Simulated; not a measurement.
## Run report: CdTe, single-point calculation

System: CdTe (P1, 8 atoms in the cell).
Method: DFT PBE, scalar-relativistic, plane waves, PAW, PAW set soft_1, no spin polarisation.

The structure derives from a Materials Project entry. Figures and captions count atoms from 1; the log counts them from 0 in places.

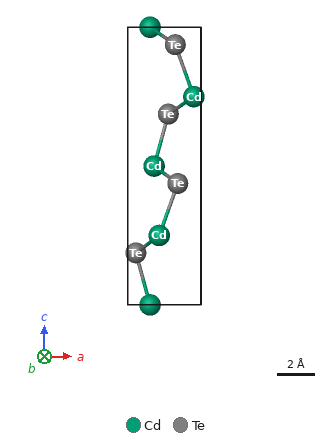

The input geometry (ball-and-stick view of the cell of the calculation, along the b axis).

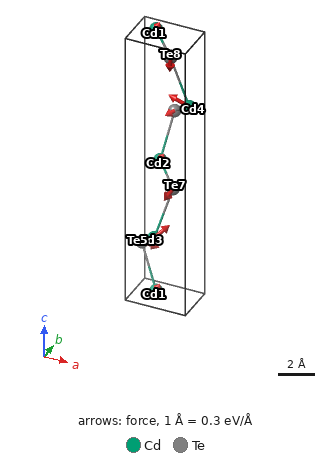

Forces on the atoms as red arrows (ball-and-stick view of the cell of the calculation, seen slightly off an axis; atoms are numbered from 1 in the order of the input). The largest act on Cd4 (0.41 eV/Å); Cd3 (0.34 eV/Å); Te5 (0.32 eV/Å); Te7 (0.30 eV/Å), among others. The geometry is not a stationary point of this energy.

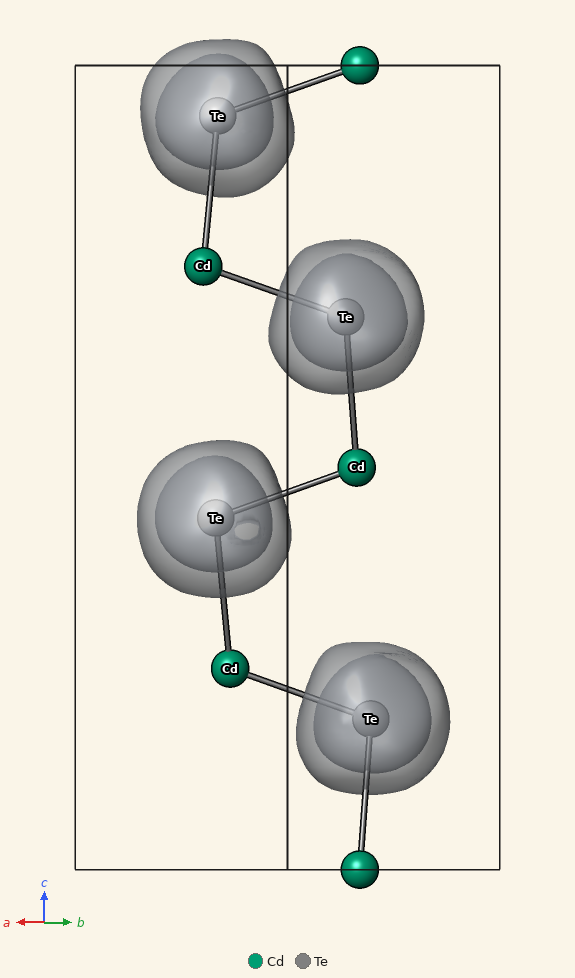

Isosurface of the ELF at 0.6 (grey), seen along [110]. Only the valence region is drawn (cores and ρ < 0.01 e/Å³ removed). Sticks mark near contacts. The outline is the cell set on symmetry axes. Values along the shortest contacts: Cd–Te (2.81 Å): the ELF is about 0.50 at the midpoint. Cd–Te (2.85 Å): the ELF peaks at about 0.65 in the valence shell of Te, 1.2 Å from its nucleus, and drops to about 0.20 between the two atoms. Core electrons are frozen (PAW), so the fields are smoothed inside the atomic spheres.

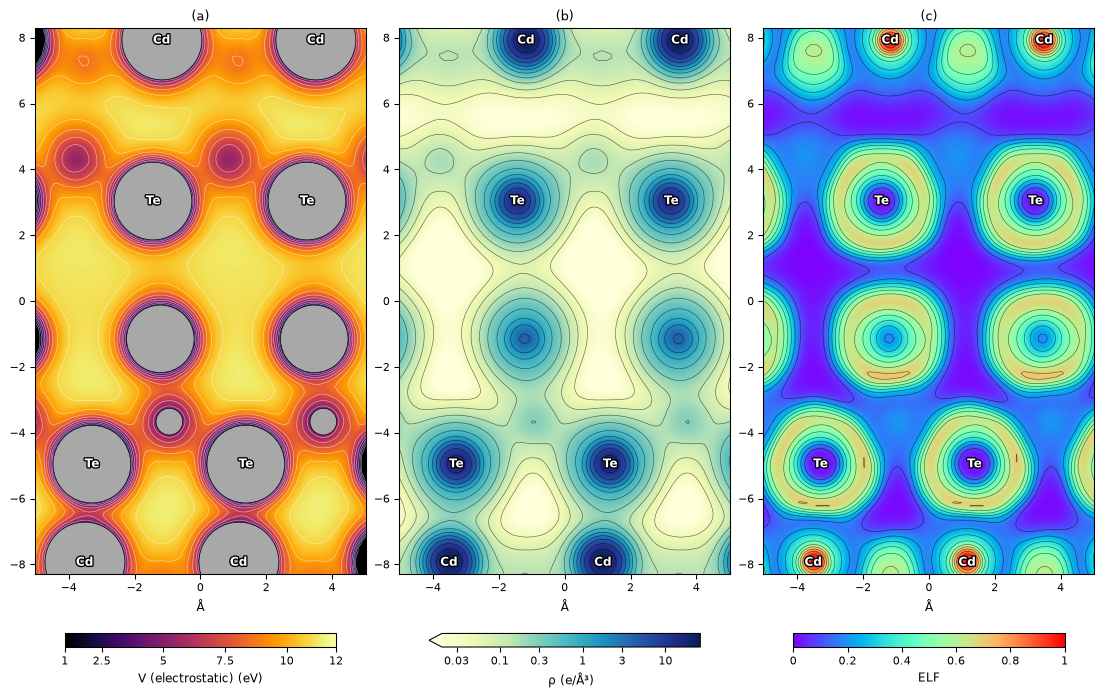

(a) electrostatic potential energy of an electron; (b) valence pseudo-density; (c) ELF on the (101̄) plane of the conventional cell. Grey discs, where drawn, cover atomic cores. Cd–Te (2.98 Å): ρ is about 0.27 e/Å³ halfway; the ELF peaks at about 0.70 in the valence shell of Te, 1.3 Å from its nucleus, and drops to about 0.15 between the two atoms. Away from the nuclei the density in this plane falls to 0.006 e/Å³ at its lowest. The strong features right at Cd lie inside the PAW spheres (semicore, d or f shells) and say nothing about bonding. Outside the cores the potential energy rises away from the atoms and is highest about 2.6 Å from the nearest atoms; outside the discs it spans about 10 eV, and its zero is arbitrary.

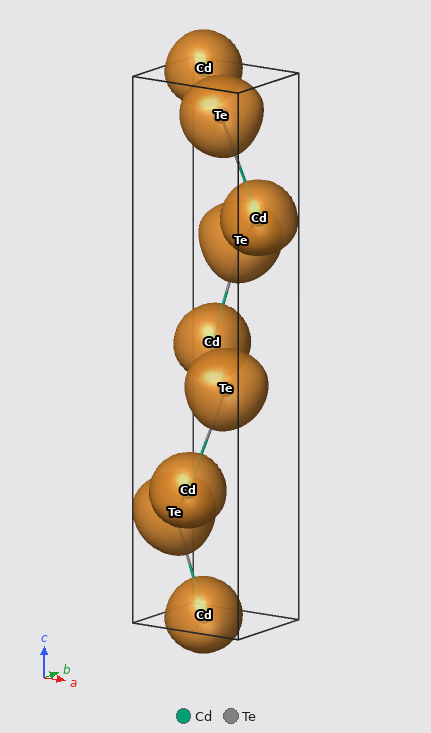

Isosurface of the valence pseudo-density at 0.4 e/Å³ (orange), seen slightly off an axis. Sticks mark near contacts. The outline is the cell set on symmetry axes. At this value the density breaks into separate islands; it holds about 85 % of the electrons treated as valence (semicore included). It is pinched off along the Cd–Te (2.81 Å), Cd–Te (2.85 Å), Cd–Te (2.90 Å) and Cd–Te (2.98 Å) contacts. On the grid the lowest density along these lines, outside the cores, is 0.34 e/Å³ (Cd–Te, 2.81 Å), 0.32 e/Å³ (Cd–Te, 2.85 Å), 0.29 e/Å³ (Cd–Te, 2.90 Å) and 0.25 e/Å³ (Cd–Te, 2.98 Å).

The input and output of the run follow.

### Input file
```yaml
crystal:
  lattice:
    - [4.6759061936, 0.0, 0.0]
    - [-2.3379530968, 4.0494535494, 0.0]
    - [0.0, 0.0, 15.3370748241]
  atoms:
    - { symbol: Cd, position: [0.3056644111, 0.6464116098, 0.0001225238] }
    - { symbol: Cd, position: [0.3610022556, 0.6869217235, 0.5001225238] }
    - { symbol: Cd, position: [0.4305316497, 0.1604705035, 0.2501225238] }
    - { symbol: Cd, position: [0.9028016836, 0.5061961632, 0.7501225238] }
    - { symbol: Te, position: [0.1119376139, 0.5045937515, 0.1873774762] }
    - { symbol: Te, position: [0.5547290528, 0.8287395819, 0.6873774762] }
    - { symbol: Te, position: [0.6835909857, 0.3457227948, 0.4373774762] }
    - { symbol: Te, position: [0.6497423476, 0.3209438719, 0.9373774762] }
basis:
  ecutwfc: 420
kpoints:
  mp_grid: { grid: [9, 9, 2] }
hamiltonian:
  xc: pbe
  pseudopotentials: { kind: paw, paw: { folder: soft_1 } }
scf:
  occupations: { method: gaussian, width: 0.05 }
output:
  forces: true
  stress: true
  eigenvalues: true
  write_density: true
  write_potential: true
  elf: true
  volumetric_format: npy
```

Run as:
```bash
dft run input.yaml --threads 4 --pin off --max-ram 8192MiB --backend cpu --events-out ev --progress --plain --runs-dir out
```

### Log
```
Engine: dft, aarch64-unknown-linux-gnu
Pseudopotentials: kind: paw
Pseudopotential: Cd, paw, valence charge 20, recommended cutoff 420 eV (normal), [file]
Pseudopotential: Te, paw, valence charge 16, recommended cutoff 420 eV (normal), [file]
Functional definition: PBE
  parameter kappa = 0.804
  parameter beta = 0.06672455060314922
  exchange = pbe_x(kappa = kappa, mu = beta*pi^2/3)
  correlation = pbe_c(beta = beta)
Crystal: 8 atoms, lattice volume = 290.405 Å³
Basis set: ecut = 420 eV, 5649 PW (Γ), exchange–correlation on 64×64×216 points (8 copies of the dense FFT grid, shifted against one another)
Bands: 87, of which v1, the nominal top of the filled ones, is band 72 counted from 1 (71 counted from 0)
Symmetry: 1 space group operations
Space group: P1 (ITA 1), of the structure as read, at distance tolerance 6.6e-5 Å
k-points: 82 of 162 (time reversal used)
Non-local potential: Cd, projectors of the file, l = 0: 3, l = 1: 2, l = 2: 2, l = 3: 1
Non-local potential: Te, projectors of the file, l = 0: 2, l = 1: 2, l = 2: 2, l = 3: 1
PAW form: soft (Blöchl's): semilocal exchange-correlation on the pseudo side does not see the compensation charge
PAW one-centre angular grid: Cd, 590 points (default); XC on 64 Gauss nodes
PAW one-centre angular grid: Te, 590 points (default); XC on 64 Gauss nodes
Initial density: superposition of atomic densities (chi_scale 0.1, normalization cell, long waves kept (reshape's long-wave potential 0.00 eV rms))
Initial wavefunctions: pseudopotential atomic-orbital guess
Functional: x = pbe(κ = 0.804, μ = 0.2195149727645171), c = pbe(β = 0.06672455060314922)
SCF iter   1: F=—  HF=-60941.630818 eV  |F-HF|=—  |Δ(HF+E_count)|=         —  Δρ=2.12e-2  dr2=9.41e-1  ethr=3.10e-3  ⟨swp⟩=7.0  Hψ=27767  notcnv=0  defer=234
preconditioner: auto → Resta (q_TF=auto, 2.427 Å⁻¹)  ε∞=3.8  [insulator: Δε(μ)=0.407 eV  Ē_g=11.074 eV  σ=0.050 eV  W_gap=1.00  n_scr=64 (ndim 8)  ℏωp=18.5 eV  f_vac=0.162  D(μ)=0.00/eV (n_scr^D=0)  ε∞_Penn≈3.8]
SCF iter   2: F=—  HF=-60941.459177 eV  |F-HF|=—  |Δ(HF+E_count)|=   1.72e-1  Δρ=9.78e-3  dr2=2.25e-1  ethr=6.54e-4  ⟨swp⟩=2.0  Hψ=11302  notcnv=0  defer=838
SCF iter   3: F=—  HF=-60941.474531 eV  |F-HF|=—  |Δ(HF+E_count)|=   1.54e-2  Δρ=3.84e-3  dr2=3.85e-2  ethr=1.56e-4  ⟨swp⟩=3.0  Hψ=11280  notcnv=0  defer=838
SCF iter   4: F=—  HF=-60941.477800 eV  |F-HF|=—  |Δ(HF+E_count)|=   3.27e-3  Δρ=6.22e-4  dr2=1.46e-3  ethr=2.68e-5  ⟨swp⟩=2.0  Hψ=9237  notcnv=0  defer=838
SCF iter   5: F=—  HF=-60941.479049 eV  |F-HF|=—  |Δ(HF+E_count)|=   1.25e-3  Δρ=2.75e-4  dr2=3.48e-4  ethr=1.01e-6  ⟨swp⟩=2.0  Hψ=10888  notcnv=0  defer=838
SCF iter   6: F=—  HF=-60941.479645 eV  |F-HF|=—  |Δ(HF+E_count)|=   5.96e-4  Δρ=6.38e-5  dr2=1.79e-5  ethr=2.41e-7  ⟨swp⟩=2.0  Hψ=9248  notcnv=0  defer=838
SCF iter   7: F=—  HF=-60941.479934 eV  |F-HF|=—  |Δ(HF+E_count)|=   2.89e-4  Δρ=1.98e-5  dr2=1.71e-6  ethr=1.24e-8  ⟨swp⟩=2.0  Hψ=9373  notcnv=0  defer=838
SCF iter   8: F=—  HF=-60941.479939 eV  |F-HF|=—  |Δ(HF+E_count)|=   4.75e-6  Δρ=8.10e-6  dr2=4.55e-7  ethr=1.19e-9  ⟨swp⟩=2.0  Hψ=11911  notcnv=0  defer=838
SCF iter   9: F=-60941.479939 eV  HF=-60941.479939 eV  |F-HF|=4.71e-8  |Δ(HF+E_count)|=   1.70e-7  Δρ=3.12e-6  dr2=5.45e-8  ethr=6.94e-11  ⟨swp⟩=16.1  Hψ=59783  notcnv=0
SCF 1 converged in 9 iterations: F = -60941.479939 eV  dr2 = 5.45e-8
  greatest PAW one-centre occupation: 1.000 electrons in one spin orbital (limit 2), on the Cd atom at site 0 (counted from 0), in its partial waves of l = 0
SCF converged after 9 iterations
Free energy (F): -60941.479939 eV
Harris-Foulkes:  -60941.479939 eV  (|F-HF|=4.71e-8)
Internal energy: -60941.479939 eV  (E = F + TS)
E sigma→0 (E₀):  -60941.479939 eV
Fermi energy:    6.950058 eV
--- Per-component energies (eV) ---
  E_band       = -3261.859804
  E_kinetic    = 2446.256695
  E_local      = -23619.604421  (includes V_loc(G=0)·N_el)
  E_nonlocal   = 745.126097
  E_hartree    = 11087.837135
  E_xc         = -1111.964210
  E_vxc        = -1186.518033  (∫ρ·V_xc dr)
  E_paw        = -35087.240663  (= ΣΔE_a)
  E_vpaw       = -3822.794409  (= ΣTr[D̂ρ^β])
  E_aug_tail   = 0.001723  (compensation charges beyond the density's cutoff)
  E_ewald      = -15401.892296
  E_smearing   = -0.000000  (= −TS)
  E_closure    = -0.000000  (closes the sum)
  Σ components = -60941.479939   (vs F -60941.479939, Δ=0.00e0)
--- Forces (eV/Å), atoms counted from 1 ---
  atom   1  Cd     0.09021514    -0.00355006     0.13974621
  atom   2  Cd     0.09072826    -0.00218725     0.12127358
  atom   3  Cd     0.15656522     0.22145220     0.21225779
  atom   4  Cd    -0.28567920    -0.21812232     0.20232482
  atom   5  Te     0.25691364     0.17021845    -0.08902259
  atom   6  Te    -0.07706000    -0.16436608    -0.07589686
  atom   7  Te    -0.16668865    -0.05291692    -0.23771830
  atom   8  Te    -0.06499448     0.04947260    -0.27295563
  max |Σ_I F_I| component: 9.03e-6 eV/Å
--- Stress (GPa, compression-positive) ---
       -0.437266      -0.313544       0.054506
       -0.313544      -0.451939       0.007221
        0.054506       0.007221      -0.972461
  P = ⅓ Tr σ = -0.6206 GPa (-6.206 kbar)
--- Band table (eV; the first three rows and the last of 82) ---
  k-point 0: bands = ["-95.4674", "-95.4597", "-95.4083", "-95.3860", "-56.5425", "-56.5312", "-56.5181", "-56.5175", "-56.5107", "-56.4995", "-56.4825", "-56.4593", "-56.4547", "-56.4524", "-56.4448", "-56.4274", "-29.3433", "-29.3376", "-29.3347", "-29.3300", "-29.3252", "-29.3231", "-29.3128", "-29.3101", "-29.2952", "-29.2925", "-29.2638", "-29.2580", "-29.2394", "-29.2360", "-29.2358", "-29.2215", "-29.2148", "-29.2091", "-29.1902", "-29.1863", "-4.2113", "-4.0591", "-3.9562", "-3.7987", "-1.5458", "-1.5380", "-1.5201", "-1.5094", "-1.4831", "-1.4737", "-1.4617", "-1.4409", "-1.4376", "-1.3537", "-1.3517", "-1.3445", "-1.3383", "-1.3323", "-1.2879", "-1.2730", "-1.2673", "-1.2627", "-1.2422", "-1.0593", "2.7282", "4.0474", "4.1721", "5.9973", "6.0397", "6.0674", "6.1421", "6.1722", "6.3071", "6.4129", "6.5637", "6.6928", "7.1735", "8.2941", "8.3611", "8.4238", "10.8864", "11.0182", "11.2242", "11.3354", "11.4805", "11.5450", "11.7085", "11.9136", "12.2077", "12.2984", "12.4218"]
  k-point 1: bands = ["-95.4674", "-95.4597", "-95.4083", "-95.3860", "-56.5425", "-56.5312", "-56.5181", "-56.5175", "-56.5107", "-56.4995", "-56.4825", "-56.4593", "-56.4547", "-56.4524", "-56.4448", "-56.4274", "-29.3433", "-29.3376", "-29.3347", "-29.3300", "-29.3252", "-29.3231", "-29.3128", "-29.3101", "-29.2952", "-29.2925", "-29.2638", "-29.2580", "-29.2394", "-29.2360", "-29.2358", "-29.2215", "-29.2148", "-29.2091", "-29.1902", "-29.1863", "-4.1644", "-4.1490", "-3.8639", "-3.8479", "-1.5429", "-1.5383", "-1.5219", "-1.5096", "-1.4830", "-1.4753", "-1.4655", "-1.4396", "-1.4167", "-1.4056", "-1.3447", "-1.3440", "-1.3367", "-1.3316", "-1.2891", "-1.2739", "-1.2640", "-1.2580", "-1.1486", "-1.1387", "3.1084", "3.1307", "5.3438", "5.3610", "6.0472", "6.0783", "6.1119", "6.1360", "6.3198", "6.3409", "6.4348", "6.5412", "7.9711", "7.9718", "8.3503", "8.3611", "11.0015", "11.0359", "11.1327", "11.2204", "11.4162", "11.5927", "11.7489", "11.8942", "12.1362", "12.1886", "12.7366"]
  k-point 2: bands = ["-95.4674", "-95.4597", "-95.4083", "-95.3860", "-56.5425", "-56.5312", "-56.5181", "-56.5175", "-56.5107", "-56.4995", "-56.4825", "-56.4593", "-56.4547", "-56.4524", "-56.4448", "-56.4274", "-29.3433", "-29.3376", "-29.3347", "-29.3300", "-29.3252", "-29.3231", "-29.3128", "-29.3101", "-29.2952", "-29.2925", "-29.2638", "-29.2580", "-29.2394", "-29.2360", "-29.2358", "-29.2215", "-29.2148", "-29.2091", "-29.1902", "-29.1863", "-4.1744", "-4.0320", "-3.9288", "-3.7832", "-1.5333", "-1.5243", "-1.5099", "-1.4958", "-1.4724", "-1.4575", "-1.4510", "-1.4338", "-1.4229", "-1.3629", "-1.3515", "-1.3408", "-1.3349", "-1.3226", "-1.2907", "-1.2820", "-1.2659", "-1.2446", "-1.2323", "-1.0370", "2.7861", "3.9747", "4.1018", "5.3739", "5.5183", "5.7367", "5.8204", "5.9386", "6.0784", "6.1516", "6.3872", "6.7174", "7.8164", "8.7407", "8.8711", "8.9102", "10.5781", "10.8961", "11.1346", "11.4181", "11.4646", "11.6110", "11.8427", "12.0048", "12.1423", "12.4756", "12.5114"]
  k-point 81: bands = ["-95.4674", "-95.4597", "-95.4083", "-95.3860", "-56.5425", "-56.5312", "-56.5181", "-56.5175", "-56.5107", "-56.4995", "-56.4825", "-56.4593", "-56.4547", "-56.4524", "-56.4448", "-56.4274", "-29.3434", "-29.3374", "-29.3346", "-29.3300", "-29.3250", "-29.3232", "-29.3125", "-29.3102", "-29.2952", "-29.2925", "-29.2639", "-29.2577", "-29.2392", "-29.2360", "-29.2357", "-29.2215", "-29.2148", "-29.2090", "-29.1902", "-29.1863", "-3.8822", "-3.8713", "-3.7321", "-3.7076", "-1.4893", "-1.4567", "-1.4403", "-1.4258", "-1.4129", "-1.4017", "-1.3809", "-1.3685", "-1.3597", "-1.3435", "-1.3324", "-1.3291", "-1.3230", "-1.2728", "-1.2682", "-1.2583", "-1.1235", "-1.0826", "-0.9333", "-0.8676", "2.5220", "2.7610", "3.1084", "3.2405", "4.4861", "4.6859", "4.9299", "5.0052", "5.3804", "5.5081", "5.7618", "6.1400", "8.3655", "8.9456", "9.6402", "9.7388", "10.2619", "10.6138", "11.1187", "11.4359", "11.6996", "12.2137", "12.7991", "12.9361", "13.2998", "13.5905", "13.7755"]
```

### Results in brief

```tsv
quantity	value
outcome	converged
space group (tolerance 0.01 Å)	P1 (1)
electrons treated	144
free energy	−60941.4799 eV
Fermi energy	6.950 eV
gap on the k-point mesh	0.45 eV
pressure	−0.62 GPa
largest force (length of the vector)	0.412 eV/Å
hardware	4 threads of Arm Neoverse V2, 24 GiB of memory available, shared host
wall time	64 s (CPU time 4.2 min)
peak memory	1.7 GiB
```
